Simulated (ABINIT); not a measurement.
A series of runs on ZnSe (Stilleite).

Symmetry: F-43m, No. 216, cubic system. The conventional cell has a = 5.668 Å, b = 5.668 Å, c = 5.668 Å, α = 90.00°, β = 90.00°, γ = 90.00°. Nearest to Zn lie 4 Se at 2.45 Å. Nearest to Se lie 4 Zn at 2.45 Å. Farther neighbours and most contacts between anions are not listed.

```
Zn Se
1.0
     0.00000    2.83380    2.83380
     2.83380    0.00000    2.83380
     2.83380    2.83380    0.00000
Zn Se
1 1
Direct
  0.00000 0.00000 0.00000
  0.25000 0.25000 0.25000
```

The cell and positions come from the Crystallography Open Database and are kept as given unless a step says otherwise.

G0W0 on LDA (4×4×4 mesh, Godby-Needs plasmon pole), bands and screening cutoff raised together. Program: ABINIT 10.8.3.

```csv
run,1000 / bands,G0W0 gap (eV)
"591 bands, screening to 390.5 eV",1.692,2.000
"406 bands, screening to 300.4 eV",2.463,1.994
"185 bands, screening to 170.3 eV",5.405,1.990
"125 bands, screening to 125.2 eV",8,1.985
```

**Question.** Fit the values against 1000 / bands by a straight line and predict the withheld run, 271 bands, screening to 225.3 eV (1000 / bands = 3.69). How good is the prediction?

Least squares: the means are x = 4.39 and y = 1.992 eV; Σ(x − x̄)(y − ȳ) = -0.05274 and Σ(x − x̄)² = 25.06, so the slope is -0.002105.

G0W0: 2.001 −0.00210 x eV, with an r.m.s. residual of 0.002 eV. It predicts 1.994 eV; the run gave 1.992 eV, a miss of −0.002 eV, 13 % of the range of the series. The form holds roughly.

With all rows in place the slope between neighbours lies between -0.007782 and -0.001166, so the series is no line and its intercept is not to be trusted; the two rows nearest to it give 2.013 eV.

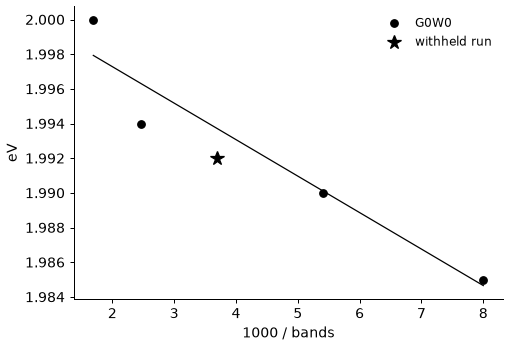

The fit and the withheld run.

Limits: not at the basis limit; no spin-orbit coupling; coarse k mesh.

Measured cost of this study's runs, whether or not they are used above (ABINIT, LDA, ZnSe, 2 atoms, cutoff 48 Ha), all on 4 MPI ranks of Arm Neoverse V2, shared host:

| run | k-mesh | bands | screening cutoff | frequencies | wall time |
| --- | --- | --- | --- | --- | --- |
| SCF | 6×6×6 | – | – | – | 20 s |
| states at fixed density | 4×4×4 | 856 | – | – | 2.4 min |
| screening | 4×4×4 | 125 | 4.6 Ha | plasmon pole | 43 s |
| G0W0 self-energy | 4×4×4 | 125 | 4.6 Ha | plasmon pole | 9.4 s |
| screening | 4×4×4 | 185 | 6.3 Ha | plasmon pole | 83 s |
| G0W0 self-energy | 4×4×4 | 185 | 6.3 Ha | plasmon pole | 26 s |
| screening | 4×4×4 | 271 | 8.3 Ha | plasmon pole | 3.5 min |
| G0W0 self-energy | 4×4×4 | 271 | 8.3 Ha | plasmon pole | 58 s |
| screening | 4×4×4 | 406 | 11 Ha | plasmon pole | 7.8 min |
| G0W0 self-energy | 4×4×4 | 406 | 11 Ha | plasmon pole | 3.3 min |
| screening | 4×4×4 | 591 | 14.3 Ha | plasmon pole | 21 min |
| G0W0 self-energy | 4×4×4 | 591 | 14.3 Ha | plasmon pole | 11 min |

Each time is that of one step. Some steps read the files of earlier runs, which need not all be listed here.

[Paths, hosts, dates, memory and timing lines, banners, echoed tables and standing remarks are left out of the program output.]

[Logs are printed without paths, hosts, clocks, repeated set-up lines and the standing remarks that a program may print on its own settings, such as how far it seeks lower states.]

[Runs of the session that timed out or met a known fault of the program may be left out.]

[Hosts, paths, dates, database ids (printed as entryN), source tags and the programs' standing remarks are cut or masked in the printed files.]

[G0W0 gaps are taken among the corrected bands and points alone; a level outside them can change the order at an edge.]

[Where the unnamed code stands beside ABINIT at settings called matched, ABINIT's density can come from a denser mesh and the files from another edition; pairs whose starting gaps differed by over 0.03 eV were left out, so agreement reads better than it is.]
